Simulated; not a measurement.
# Magnetic order in a calculation of CoO

CoO in the hexagonal space group P6₃mc. Collinear spins, LDA+U. Red arrows stand for moments up, blue ones for moments down; the arrows' direction in space is only a way to draw them. Other atoms are drawn small. Thin lines mark a cell that repeats in the calculation.

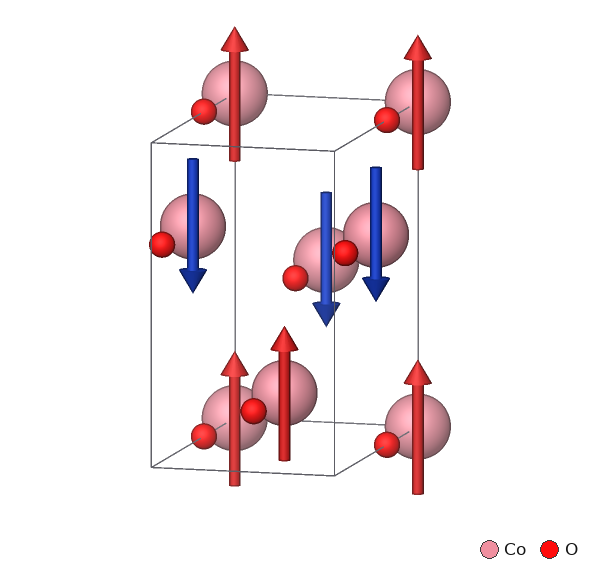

The Co atoms carry 2.29 μB each, as the program attributes them to the atoms. Weaker moments, up to 0.11 μB on O, have no arrow. Counted once each, as many moments point up as down, so the order is antiferromagnetic; the picture shows some atoms more than once. Seen from any one Co atom, of the 12 Co at 3.20 Å, 6 are parallel and 6 antiparallel; all six Co at 4.52 Å are antiparallel; both Co at 5.23 Å are parallel. One run doesn't tell whether another order has a lower energy.

Run time: 70 s on 2 threads of Arm Neoverse V1, shared host (SCF, LDA+U, spin-polarised, CoO, 8 atoms, k-mesh 8×4×6, cutoff 420 eV).
